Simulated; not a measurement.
## Single-point calculation of TaCoS3 (part 1 of 2)

System: TaCoS3 (Pm-3m, 10 atoms in the cell).
Method: DFT PBE, scalar-relativistic, plane waves, PAW, spin-polarised.

The structure was made by a generator, so it may or may not be a known phase. Figures and captions count atoms from 1; the log counts them from 0 in places.

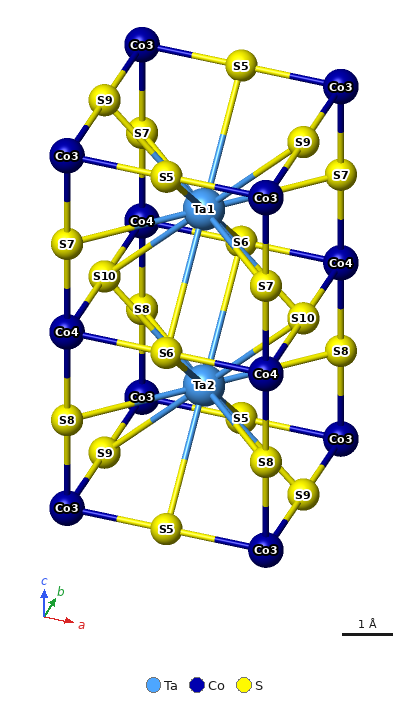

**Figure 1.** The structure (ball-and-stick view of the cell of the calculation, seen at an oblique angle; atoms are numbered from 1 in the order of the input).

**Input file**
```yaml
crystal:
  lattice:
    - [-4.3199564876, 0.0, 0.0]
    - [0.0, 0.0, -4.3199564876]
    - [0.0, -8.6399129751, 0.0]
  atoms:
    - { symbol: Ta, position: [0.5, 0.5, 0.75], spin: -0.92 }
    - { symbol: Ta, position: [0.5, 0.5, 0.25], spin: -0.92 }
    - { symbol: Co, position: [1.0, 1.0, 1.0], spin: 0.38 }
    - { symbol: Co, position: [1.0, 1.0, 0.5], spin: 0.38 }
    - { symbol: S, position: [0.5, 1.0, 1.0] }
    - { symbol: S, position: [0.5, 1.0, 0.5] }
    - { symbol: S, position: [1.0, 0.0, 0.75] }
    - { symbol: S, position: [1.0, 0.0, 0.25] }
    - { symbol: S, position: [1.0, 0.5, 1.0] }
    - { symbol: S, position: [1.0, 0.5, 0.5] }
basis:
  ecutwfc: 420
kpoints:
  mp_grid: { grid: [6, 6, 4] }
hamiltonian:
  xc: pbe
scf:
  occupations: { method: gaussian, width: 0.2 }
  lower_state_search: "off"
output:
  forces: true
  stress: true
  eigenvalues: true
  populations: true
magnetization:
  spin_polarized: true
```

Hardware: 1 thread of AMD EPYC (Zen 5), 16 GiB of memory available, shared host.

Launch command:
```bash
dft run input.yaml --threads 1 --pin off --max-ram 2560MiB --backend cpu --events-out ev --progress --plain --runs-dir out
```

**Log**
```
Engine: dft, x86_64-unknown-linux-gnu
Pseudopotentials: kind: paw
Pseudopotential: Ta, paw, valence charge 13, recommended cutoff 420 eV (normal), Ta.paw
Pseudopotential: Co, paw, valence charge 17, recommended cutoff 420 eV (normal), Co.paw
Pseudopotential: S, paw, valence charge 6, recommended cutoff 420 eV (normal), S.paw
Functional definition: PBE
  parameter kappa = 0.804
  parameter beta = 0.06672455060314922
  exchange = pbe_x(kappa = kappa, mu = beta*pi^2/3)
  correlation = pbe_c(beta = beta)
Crystal: 10 atoms, lattice volume = 161.238 Å³
Basis set: ecut = 420 eV, 3117 PW (Γ), exchange–correlation on 60×60×120 points (8 copies of the dense FFT grid, shifted against one another)
Bands: 60, of which v1, the nominal top of the filled ones, is band 48 counted from 1 (47 counted from 0)
Symmetry: 32 space group operations
Space group: Pm-3m (ITA 221), of the structure as read, at distance tolerance 5.4e-5 Å
Magnetic group: BNS 221.92 (UNI 1594), of the structure as read, at distance tolerance 5.4e-5 Å
k-points: 30 of 144
Non-local potential: Ta, projectors of the file, l = 0: 3, l = 1: 2, l = 2: 2, l = 3: 1
Non-local potential: Co, projectors of the file, l = 0: 3, l = 1: 2, l = 2: 3, l = 3: 1
Non-local potential: S, projectors of the file, l = 0: 2, l = 1: 2, l = 2: 2
PAW form: soft (Blöchl's): semilocal exchange-correlation on the pseudo side does not see the compensation charge
PAW one-centre angular grid: Ta, 590 points (default); XC on 64 Gauss nodes
PAW one-centre angular grid: Co, 590 points (default); XC on 64 Gauss nodes
PAW one-centre angular grid: S, 110 points (default); XC on 64 Gauss nodes
Initial density: superposition of atomic densities (chi_scale 0.1, normalization cell, long waves kept (reshape's long-wave potential 0.00 eV rms))
Starting moments: Σ|m| = 2.6 μB on 4 of 10 sites
Initial wavefunctions: pseudopotential atomic-orbital guess
Functional: x = pbe(κ = 0.804, μ = 0.2195149727645171), c = pbe(β = 0.06672455060314922)
SCF iter   1: F=—  HF=-35525.608327 eV  |F-HF|=—  |Δ(HF+E_count)|=         —  Δρ=5.25e-2 (↑5.25e-2 ↓4.74e-2)  dr2=8.52e0  dr2_m=2.54e-1  M=-0.622 μB ∫|m|=2.115 μB  β_m=0.30  ethr=3.10e-3  ⟨swp⟩=6.3  Hψ=12694  notcnv=0
preconditioner: auto → Kerker (q_TF=auto, 2.502 Å⁻¹)  [metal: Δε(μ)=0.010 eV  Ē_g=6.664 eV  σ=0.200 eV  W_gap=0.03  n_scr=38 (ndim 8)  ℏωp=23.4 eV  f_vac=0.000  D(μ)=7.98/eV (n_scr^D=60)]
spin=Collinear: Kerker preconditioning applied to the charge; magnetization (m = ρ↑ − ρ↓) channel mixes plain (no charge-response kernel on spin).
SCF iter   2: F=—  HF=-35525.821325 eV  |F-HF|=—  |Δ(HF+E_count)|=   2.13e-1  Δρ=5.99e-2 (↑3.90e-2 ↓5.99e-2)  dr2=1.73e1  dr2_m=3.30e-1  M=-0.432 μB ∫|m|=1.420 μB  β_m=0.30  ethr=3.10e-3  ⟨swp⟩=2.3  Hψ=7635  notcnv=0  defer=107
SCF iter   3: F=—  HF=-35524.896152 eV  |F-HF|=—  |Δ(HF+E_count)|=   9.25e-1  Δρ=1.54e-2 (↑1.54e-2 ↓1.31e-2)  dr2=5.28e-1  dr2_m=1.02e-1  M=-0.672 μB ∫|m|=1.764 μB  β_m=0.30  ethr=3.10e-3  ⟨swp⟩=2.0  Hψ=5447  notcnv=0  defer=88
SCF iter   4: F=—  HF=-35524.869681 eV  |F-HF|=—  |Δ(HF+E_count)|=   2.65e-2  Δρ=9.53e-3 (↑9.53e-3 ↓6.74e-3)  dr2=1.14e-1  dr2_m=5.15e-2  M=-0.739 μB ∫|m|=1.846 μB  β_m=0.30  ethr=5.50e-4  ⟨swp⟩=2.0  Hψ=5107  notcnv=0  defer=89
SCF iter   5: F=—  HF=-35524.907710 eV  |F-HF|=—  |Δ(HF+E_count)|=   3.80e-2  Δρ=1.42e-2 (↑6.14e-3 ↓1.42e-2)  dr2=7.36e-1  dr2_m=4.25e-2  M=-0.740 μB ∫|m|=1.755 μB  β_m=0.30  ethr=1.19e-4  ⟨swp⟩=2.0  Hψ=6462  notcnv=0  defer=90
SCF iter   6: F=—  HF=-35524.880984 eV  |F-HF|=—  |Δ(HF+E_count)|=   2.67e-2  Δρ=4.94e-3 (↑2.71e-3 ↓4.94e-3)  dr2=1.88e-2  dr2_m=1.86e-2  M=-0.789 μB ∫|m|=1.839 μB  β_m=0.30  ethr=1.19e-4  ⟨swp⟩=1.9  Hψ=4452  notcnv=0  defer=100
SCF iter   7: F=—  HF=-35524.880323 eV  |F-HF|=—  |Δ(HF+E_count)|=   6.62e-4  Δρ=3.84e-3 (↑3.84e-3 ↓1.70e-3)  dr2=1.24e-2  dr2_m=9.90e-3  M=-0.820 μB ∫|m|=1.882 μB  β_m=0.30  ethr=1.96e-5  ⟨swp⟩=2.0  Hψ=4990  notcnv=0  defer=107
SCF iter   8: F=—  HF=-35524.884046 eV  |F-HF|=—  |Δ(HF+E_count)|=   3.72e-3  Δρ=3.80e-3 (↑3.80e-3 ↓1.24e-3)  dr2=2.32e-2  dr2_m=6.08e-3  M=-0.847 μB ∫|m|=1.913 μB  β_m=0.30  ethr=1.29e-5  ⟨swp⟩=1.6  Hψ=3687  notcnv=0  defer=107
SCF iter   9: F=—  HF=-35524.883977 eV  |F-HF|=—  |Δ(HF+E_count)|=   6.91e-5  Δρ=1.82e-3 (↑1.82e-3 ↓1.74e-3)  dr2=4.70e-5  dr2_m=4.68e-3  M=-0.872 μB ∫|m|=1.929 μB  β_m=0.30  ethr=1.29e-5  ⟨swp⟩=1.5  Hψ=3563  notcnv=0  defer=107
SCF iter  10: F=—  HF=-35524.884970 eV  |F-HF|=—  |Δ(HF+E_count)|=   9.93e-4  Δρ=1.77e-3 (↑1.24e-3 ↓1.77e-3)  dr2=4.80e-4  dr2_m=3.31e-3  M=-0.897 μB ∫|m|=1.955 μB  β_m=0.30  ethr=4.90e-8  ⟨swp⟩=2.1  Hψ=6604  notcnv=0  defer=107
SCF iter  11: F=—  HF=-35524.885833 eV  |F-HF|=—  |Δ(HF+E_count)|=   8.62e-4  Δρ=1.45e-3 (↑1.08e-3 ↓1.45e-3)  dr2=3.29e-4  dr2_m=2.34e-3  M=-0.922 μB ∫|m|=1.983 μB  β_m=0.30  ethr=4.90e-8  ⟨swp⟩=2.0  Hψ=6477  notcnv=0  defer=107
SCF iter  12: F=—  HF=-35524.886503 eV  |F-HF|=—  |Δ(HF+E_count)|=   6.70e-4  Δρ=1.08e-3 (↑1.05e-3 ↓1.08e-3)  dr2=4.46e-6  dr2_m=1.67e-3  M=-0.945 μB ∫|m|=2.013 μB  β_m=0.30  ethr=4.90e-8  ⟨swp⟩=2.0  Hψ=5844  notcnv=0  defer=107
SCF iter  13: F=—  HF=-35524.887099 eV  |F-HF|=—  |Δ(HF+E_count)|=   5.96e-4  Δρ=9.40e-4 (↑9.40e-4 ↓9.16e-4)  dr2=1.08e-5  dr2_m=1.27e-3  M=-0.967 μB ∫|m|=2.043 μB  β_m=0.30  ethr=4.65e-9  ⟨swp⟩=3.0  Hψ=7333  notcnv=0  defer=107
SCF iter  14: F=—  HF=-35524.887635 eV  |F-HF|=—  |Δ(HF+E_count)|=   5.36e-4  Δρ=8.43e-4 (↑8.13e-4 ↓8.43e-4)  dr2=8.44e-5  dr2_m=1.00e-3  M=-0.988 μB ∫|m|=2.071 μB  β_m=0.30  ethr=4.65e-9  ⟨swp⟩=3.2  Hψ=7690  notcnv=0  defer=107
SCF iter  15: F=—  HF=-35524.888117 eV  |F-HF|=—  |Δ(HF+E_count)|=   4.82e-4  Δρ=7.52e-4 (↑7.44e-4 ↓7.52e-4)  dr2=7.68e-6  dr2_m=8.26e-4  M=-1.008 μB ∫|m|=2.102 μB  β_m=0.30  ethr=4.65e-9  ⟨swp⟩=3.0  Hψ=7148  notcnv=0  defer=107
SCF iter  16: F=—  HF=-35524.888578 eV  |F-HF|=—  |Δ(HF+E_count)|=   4.60e-4  Δρ=7.07e-4 (↑6.82e-4 ↓7.07e-4)  dr2=3.18e-5  dr2_m=7.10e-4  M=-1.028 μB ∫|m|=2.133 μB  β_m=0.30  ethr=4.65e-9  ⟨swp⟩=2.9  Hψ=6814  notcnv=0  defer=103
SCF iter  17: F=—  HF=-35524.889014 eV  |F-HF|=—  |Δ(HF+E_count)|=   4.37e-4  Δρ=6.82e-4 (↑6.37e-4 ↓6.82e-4)  dr2=8.30e-5  dr2_m=6.33e-4  M=-1.047 μB ∫|m|=2.164 μB  β_m=0.30  ethr=4.65e-9  ⟨swp⟩=2.9  Hψ=6706  notcnv=0  defer=103
SCF iter  18: F=—  HF=-35524.889430 eV  |F-HF|=—  |Δ(HF+E_count)|=   4.16e-4  Δρ=6.75e-4 (↑5.97e-4 ↓6.75e-4)  dr2=1.40e-4  dr2_m=5.82e-4  M=-1.065 μB ∫|m|=2.194 μB  β_m=0.30  ethr=4.65e-9  ⟨swp⟩=2.8  Hψ=6649  notcnv=0  defer=103
SCF iter  19: F=—  HF=-35524.889824 eV  |F-HF|=—  |Δ(HF+E_count)|=   3.94e-4  Δρ=6.64e-4 (↑5.74e-4 ↓6.64e-4)  dr2=1.67e-4  dr2_m=5.45e-4  M=-1.082 μB ∫|m|=2.224 μB  β_m=0.30  ethr=4.65e-9  ⟨swp⟩=2.8  Hψ=6720  notcnv=0  defer=103
Mixer restart at iter 19: flushing history
spin-set hold released at iteration 19 (site moments' squared step at or under half its running peak, from the soft ceiling on): the magnetisation degrees of freedom join the quasi-Newton model from the next iteration; the mixer history was flushed
SCF iter  20: F=—  HF=-35524.890202 eV  |F-HF|=—  |Δ(HF+E_count)|=   3.78e-4  Δρ=6.13e-4 (↑5.91e-4 ↓6.13e-4)  dr2=1.19e-4  dr2_m=4.98e-4  M=-1.099 μB ∫|m|=2.252 μB  β_m=0.65  ethr=4.65e-9  ⟨swp⟩=2.8  Hψ=7114  notcnv=0  defer=103
SCF iter  21: F=—  HF=-35524.890966 eV  |F-HF|=—  |Δ(HF+E_count)|=   7.64e-4  Δρ=9.04e-4 (↑6.29e-4 ↓9.04e-4)  dr2=1.57e-3  dr2_m=5.22e-4  M=-1.131 μB ∫|m|=2.314 μB  β_m=0.19  ethr=4.65e-9  ⟨swp⟩=3.0  Hψ=8254  notcnv=0  defer=103  recentre
SCF iter  22: F=—  HF=-35524.890814 eV  |F-HF|=—  |Δ(HF+E_count)|=   1.52e-4  Δρ=6.04e-4 (↑5.38e-4 ↓6.04e-4)  dr2=3.24e-5  dr2_m=4.77e-4  M=-1.126 μB ∫|m|=2.305 μB  β_m=0.79  ethr=4.65e-9  ⟨swp⟩=3.0  Hψ=7742  notcnv=0  defer=103
SCF iter  23: F=—  HF=-35524.892479 eV  |F-HF|=—  |Δ(HF+E_count)|=   1.67e-3  Δρ=6.64e-4 (↑4.66e-4 ↓6.64e-4)  dr2=1.88e-4  dr2_m=4.48e-4  M=-1.203 μB ∫|m|=2.456 μB  β_m=0.21  ethr=4.65e-9  ⟨swp⟩=3.7  Hψ=9128  notcnv=0  defer=103
SCF iter  24: F=—  HF=-35524.892978 eV  |F-HF|=—  |Δ(HF+E_count)|=   4.99e-4  Δρ=4.96e-4 (↑4.71e-4 ↓4.96e-4)  dr2=4.08e-5  dr2_m=3.34e-4  M=-1.219 μB ∫|m|=2.513 μB  β_m=0.08  ethr=4.65e-9  ⟨swp⟩=3.2  Hψ=8382  notcnv=0  defer=103
SCF iter  25: F=—  HF=-35524.893786 eV  |F-HF|=—  |Δ(HF+E_count)|=   8.08e-4  Δρ=4.32e-4 (↑4.32e-4 ↓3.30e-4)  dr2=7.81e-5  dr2_m=2.06e-4  M=-1.258 μB ∫|m|=2.602 μB  β_m=0.25  ethr=4.65e-9  ⟨swp⟩=3.1  Hψ=8274  notcnv=0  defer=103
SCF iter  26: F=—  HF=-35524.896044 eV  |F-HF|=—  |Δ(HF+E_count)|=   2.26e-3  Δρ=1.41e-4 (↑1.15e-4 ↓1.41e-4)  dr2=5.73e-5  dr2_m=1.03e-5  M=-1.415 μB ∫|m|=3.008 μB  β_m=0.75  ethr=4.65e-9  ⟨swp⟩=4.3  Hψ=10910  notcnv=0  defer=103
SCF iter  27: F=—  HF=-35524.896147 eV  |F-HF|=—  |Δ(HF+E_count)|=   1.03e-4  Δρ=1.35e-4 (↑1.12e-4 ↓1.35e-4)  dr2=1.01e-4  dr2_m=9.90e-7  M=-1.445 μB ∫|m|=3.093 μB  β_m=0.75  ethr=4.65e-9  ⟨swp⟩=3.1  Hψ=8532  notcnv=0  defer=104
SCF iter  28: F=—  HF=-35524.896145 eV  |F-HF|=—  |Δ(HF+E_count)|=   1.81e-6  Δρ=2.06e-5 (↑1.36e-5 ↓2.06e-5)  dr2=6.93e-7  dr2_m=2.02e-7  M=-1.440 μB ∫|m|=3.082 μB  β_m=0.88  ethr=4.65e-9  ⟨swp⟩=2.0  Hψ=6025  notcnv=0  defer=104
SCF iter  29: F=—  HF=-35524.896145 eV  |F-HF|=—  |Δ(HF+E_count)|=   3.89e-7  Δρ=2.17e-5 (↑1.80e-5 ↓2.17e-5)  dr2=1.77e-6  dr2_m=5.81e-8  M=-1.440 μB ∫|m|=3.081 μB  β_m=0.88  ethr=7.22e-10  ⟨swp⟩=2.1  Hψ=4609  notcnv=0  defer=104
SCF iter  30: F=—  HF=-35524.896145 eV  |F-HF|=—  |Δ(HF+E_count)|=   5.04e-9  Δρ=5.76e-6 (↑5.70e-6 ↓5.76e-6)  dr2=1.84e-7  dr2_m=1.15e-8  M=-1.440 μB ∫|m|=3.081 μB  β_m=0.88  ethr=7.22e-10  ⟨swp⟩=2.0  Hψ=4632  notcnv=0  defer=104
SCF iter  31: F=-35524.896145 eV  HF=-35524.896145 eV  |F-HF|=1.46e-8  |Δ(HF+E_count)|=   6.12e-8  Δρ=1.99e-6 (↑1.73e-6 ↓1.99e-6)  dr2=1.69e-8  dr2_m=1.25e-10  M=-1.439 μB ∫|m|=3.079 μB  ethr=1.04e-10  ⟨swp⟩=6.2  Hψ=13905  notcnv=0
SCF 1 converged in 31 iterations: F = -35524.896145 eV  dr2 = 1.69e-8
  greatest PAW one-centre occupation: 1.001 electrons in one spin orbital (limit 2), on the Co atom at site 3 (counted from 0), in its partial waves of l = 1
```

Run time: the PBE single point behind this (10 atoms in its input) took 34 s of wall time on one thread of AMD EPYC 9R45 (Zen 5). The machine was shared with other jobs. The program was a development build.
